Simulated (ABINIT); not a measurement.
Optical-spectrum calculation, with input and output: NaMgF3 (part 1 of 2)

- system: NaMgF3 (Pm-3m, 5 atoms in the cell)
- method: Kohn-Sham DFT of a periodic cell, PBEsol, PseudoDojo NC SR PBEsol v0.4.1 standard, no spin polarisation (ABINIT 10.8.3)

The structure derives from a Materials Project entry.

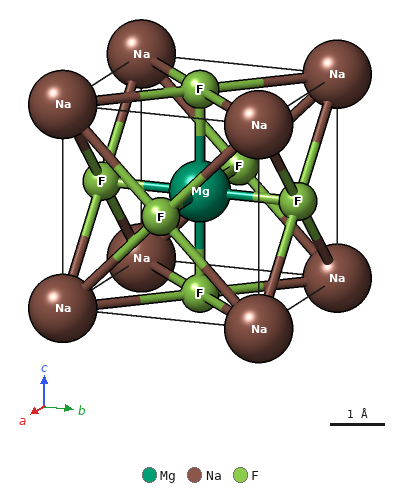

**Figure 1.** The input geometry (ball-and-stick view of the cell of the calculation, seen slightly off an axis). An atom can appear more than once, as a periodic image.

The input
```
# Datasets
ndtset 3

# Pseudopotentials
pp_dirpath "./"
pseudos "Mg.upf, Na.upf, F.upf"

# Structure
acell 3.950839 3.950839 3.950839 Angstrom
rprim
     1.0000000000     0.0000000000     0.0000000000
     0.0000000000     1.0000000000     0.0000000000
     0.0000000000     0.0000000000     1.0000000000
ntypat 3
znucl 12 11 9
natom 5
typat 1 2 3 3 3
xred
            1/2            1/2            1/2
            0.0            0.0            0.0
            0.0            1/2            1/2
            1/2            0.0            1/2
            1/2            1/2            0.0

# Plane-wave basis
ecut 38.0

# k points
ngkpt 8 8 8
nshiftk 1
shiftk 0.5 0.5 0.5
istwfk *1

# Exchange and correlation
ixc -116133

# Bands and occupations
occopt 1

# SCF cycle
nstep 80
diemac 6.0

# Output
iomode 3
prteig 0
prtebands 0

# Dataset 1: ground state
nband1 20
tolvrs1 1.0e-12
prtden1 1
prtwf1 0
kptopt1 1

# Dataset 2: empty bands at fixed density
iscf2 -2
getden2 1
nband2 30
nbdbuf2 4
tolwfr2 1.0e-12
nstep2 120
prtden2 0
kptopt2 1

# Dataset 3: wave functions and velocity matrix elements in the full zone
optdriver3 8
wfk_task3 "wfk_optics_fullbz"
getwfk3 2
nband3 26
kptopt3 1
prtevk3 1
inclvkb3 2
```

File optic.abi
```
&FILES
 ddkfile_1 = 'runo_DS3_1_EVK.nc',
 ddkfile_2 = 'runo_DS3_2_EVK.nc',
 ddkfile_3 = 'runo_DS3_3_EVK.nc',
 wfkfile = 'runo_DS3_WFK.nc'
/
&PARAMETERS
 broadening = 0.005512,
 domega = 0.002,
 maxomega = 0.8,
 scissor = 0.000000,
 tolerance = 0.002
/
&COMPUTATIONS
 num_lin_comp = 1,
 lin_comp = 11,
 num_nonlin_comp = 0
/
```

Machine: 1 thread of Arm Neoverse V2, 24 GiB of memory available, shared host.

Launched with:
```bash
abinit run.abi > log 2>&1
optic optic.abi > optic.log 2>&1
```

What the program printed
```
.Version 10.8.3 of ABINIT
 DATASET    1 : space group Pm -3 m (#221); Bravais cP (primitive cubic)
================================================================================
 Values of the parameters that define the memory need for DATASET  1.
     intxc =       0    ionmov =       0      iscf =       7    lmnmax =       5
     lnmax =       5     mgfft =      45  mpssoang =       3    mqgrid =    3001
     natom =       5  nloc_mem =       1    nspden =       1   nspinor =       1
    nsppol =       1      nsym =      48    n1xccc =    2501    ntypat =       3
    occopt =       1   xclevel =       2
       mpw =        4674          nfft =       91125          nkpt =          20
================================================================================
================================================================================

 DATASET    2 : space group Pm -3 m (#221); Bravais cP (primitive cubic)
================================================================================
 Values of the parameters that define the memory need for DATASET  2.
     intxc =       0    ionmov =       0      iscf =      -2    lmnmax =       5
     lnmax =       5     mgfft =      45  mpssoang =       3    mqgrid =    3001
     natom =       5  nloc_mem =       1    nspden =       1   nspinor =       1
    nsppol =       1      nsym =      48    n1xccc =    2501    ntypat =       3
    occopt =       1   xclevel =       2
       mpw =        4674          nfft =       91125          nkpt =          20
================================================================================
================================================================================

 DATASET    3 : space group Pm -3 m (#221); Bravais cP (primitive cubic)
================================================================================
 Values of the parameters that define the memory need for DATASET  3.
     intxc =       0    ionmov =       0      iscf =       7    lmnmax =       5
     lnmax =       5     mgfft =      45  mpssoang =       3    mqgrid =    3001
     natom =       5  nloc_mem =       1    nspden =       1   nspinor =       1
    nsppol =       1      nsym =      48    n1xccc =    2501    ntypat =       3
    occopt =       1   xclevel =       2
       mpw =        4674          nfft =       91125          nkpt =          20
================================================================================
================================================================================

--------------------------------------------------------------------------------
------------- Echo of variables that govern the present computation ------------
--------------------------------------------------------------------------------
 -outvars: echo values of preprocessed input variables --------
            acell      7.4660036776E+00  7.4660036776E+00  7.4660036776E+00 Bohr
              amu      2.43050000E+01  2.29897680E+01  1.89984032E+01
           diemac      6.00000000E+00
             ecut      3.80000000E+01 Hartree
           getden1          0
           getden2          1
           getden3          0
           getwfk1          0
           getwfk2          0
           getwfk3          2
             iscf1          7
             iscf2         -2
             iscf3          7
              ixc     -116133
           jdtset        1    2    3
         kptrlatt        8    0    0      0    8    0      0    0    8
          kptrlen      5.97280294E+01
            natom           5
            nband1         20
            nband2         30
            nband3         26
           nbdbuf1          0
           nbdbuf2          4
           nbdbuf3          0
           ndtset           3
            ngfft          45      45      45
             nkpt          20
            nstep1         80
            nstep2        120
            nstep3         80
             nsym          48
           ntypat           3
        optdriver1          0
        optdriver2          0
        optdriver3          8
           prtden1          1
           prtden2          0
           prtden3          1
        prtebands           0
           prteig           0
           prtevk1          0
           prtevk2          0
           prtevk3          1
            prtwf1          0
            prtwf2          1
            prtwf3          1
           shiftk      5.00000000E-01  5.00000000E-01  5.00000000E-01
          spgroup         221
           tolvrs1     1.00000000E-12
           tolvrs2     0.00000000E+00
           tolvrs3     0.00000000E+00
           tolwfr1     0.00000000E+00
           tolwfr2     1.00000000E-12
           tolwfr3     0.00000000E+00
            typat      1  2  3  3  3
         wfk_task1          0
         wfk_task2          0
         wfk_task3          7
           xangst      1.9754195000E+00  1.9754195000E+00  1.9754195000E+00
                       0.0000000000E+00  0.0000000000E+00  0.0000000000E+00
                       0.0000000000E+00  1.9754195000E+00  1.9754195000E+00
                       1.9754195000E+00  0.0000000000E+00  1.9754195000E+00
                       1.9754195000E+00  1.9754195000E+00  0.0000000000E+00
            xcart      3.7330018388E+00  3.7330018388E+00  3.7330018388E+00
                       0.0000000000E+00  0.0000000000E+00  0.0000000000E+00
                       0.0000000000E+00  3.7330018388E+00  3.7330018388E+00
                       3.7330018388E+00  0.0000000000E+00  3.7330018388E+00
                       3.7330018388E+00  3.7330018388E+00  0.0000000000E+00
             xred      5.0000000000E-01  5.0000000000E-01  5.0000000000E-01
                       0.0000000000E+00  0.0000000000E+00  0.0000000000E+00
                       0.0000000000E+00  5.0000000000E-01  5.0000000000E-01
                       5.0000000000E-01  0.0000000000E+00  5.0000000000E-01
                       5.0000000000E-01  5.0000000000E-01  0.0000000000E+00
            znucl       12.00000   11.00000    9.00000

================================================================================

 chkinp: Checking input parameters for consistency, jdtset=   1.

 chkinp: Checking input parameters for consistency, jdtset=   2.

 chkinp: Checking input parameters for consistency, jdtset=   3.

================================================================================
== DATASET  1 ==================================================================

--- !DatasetInfo
iteration_state: {dtset: 1, }
dimensions: {natom: 5, nkpt: 20, mband: 20, nsppol: 1, nspinor: 1, nspden: 1, mpw: 4674, }
cutoff_energies: {ecut:  38.0, pawecutdg:  -1.0, }
electrons: {nelect:   4.00000000E+01, charge:   0.00000000E+00, occopt:   1.00000000E+00, tsmear:   1.00000000E-02, }
meta: {optdriver: 0, ionmov: 0, optcell: 0, iscf: 7, paral_kgb: 0, }
...

 Real(R)+Recip(G) space primitive vectors, cartesian coordinates (Bohr,Bohr^-1):
 R(1)=  7.4660037  0.0000000  0.0000000  G(1)=  0.1339405  0.0000000  0.0000000
 R(2)=  0.0000000  7.4660037  0.0000000  G(2)=  0.0000000  0.1339405  0.0000000
 R(3)=  0.0000000  0.0000000  7.4660037  G(3)=  0.0000000  0.0000000  0.1339405
 Unit cell volume ucvol=  4.1616409E+02 bohr^3
 Angles (23,13,12)=  9.00000000E+01  9.00000000E+01  9.00000000E+01 degrees

 getcut: wavevector=  0.0000  0.0000  0.0000  ngfft=  45  45  45
         ecut(hartree)=     38.000   => boxcut(ratio)=   2.12377

--- Pseudopotential description ------------------------------------------------
- pspini: atom type   1  psp file is ./Mg.upf
  12.00000  10.00000  180301                  znucl, zion, pspdat
12 -116133 1 -1 1510                          pspcod,pspxc,lmax,lloc,mmax
     nproj     2     2     0

- pspini: atom type   2  psp file is ./Na.upf
  11.00000   9.00000  180301                  znucl, zion, pspdat
12 -116133 1 -1 2016                          pspcod,pspxc,lmax,lloc,mmax
     nproj     2     2     0

- pspini: atom type   3  psp file is ./F.upf
   9.00000   7.00000  180301                  znucl, zion, pspdat
12 -116133 2 -1 832                           pspcod,pspxc,lmax,lloc,mmax
     nproj     2     2     1

   1.32824750E+03                                ecore*ucvol(ha*bohr**3)
--------------------------------------------------------------------------------

================================================================================

--- !BeginCycle
iteration_state: {dtset: 1, }
solver: {iscf: 7, nstep: 80, nline: 4, wfoptalg: 0, }
tolerances: {tolvrs: 1.00E-12, }
...

     iter   Etot(hartree)      deltaE(h)  residm     vres2
 ETOT  1  -178.60620193245    -1.786E+02 2.888E-01 2.213E+02
 ETOT  2  -178.91256489563    -3.064E-01 1.265E-04 7.599E+01
 ETOT  3  -178.93861427377    -2.605E-02 1.025E-04 2.574E+01
 ETOT  4  -178.94317619101    -4.562E-03 1.615E-04 8.754E-01
 ETOT  5  -178.94329214770    -1.160E-04 3.063E-06 1.497E-01
 ETOT  6  -178.94332458982    -3.244E-05 4.045E-07 2.583E-02
 ETOT  7  -178.94332876187    -4.172E-06 3.164E-07 4.367E-04
 ETOT  8  -178.94332882838    -6.651E-08 4.139E-09 1.076E-05
 ETOT  9  -178.94332882955    -1.166E-09 3.392E-11 3.604E-06
 ETOT 10  -178.94332883016    -6.156E-10 4.247E-11 7.332E-09
 ETOT 11  -178.94332883017    -2.245E-12 2.087E-14 1.677E-09
 ETOT 12  -178.94332883015     1.720E-11 4.484E-15 3.157E-12
 ETOT 13  -178.94332883016    -1.543E-11 2.522E-17 5.641E-14

 At SCF step   13       vres2   =  5.64E-14 < tolvrs=  1.00E-12 =>converged.

 Cartesian components of stress tensor (hartree/bohr^3)
  sigma(1 1)=  1.13625149E-04  sigma(3 2)=  0.00000000E+00
  sigma(2 2)=  1.13625149E-04  sigma(3 1)=  0.00000000E+00
  sigma(3 3)=  1.13625149E-04  sigma(2 1)=  0.00000000E+00
```
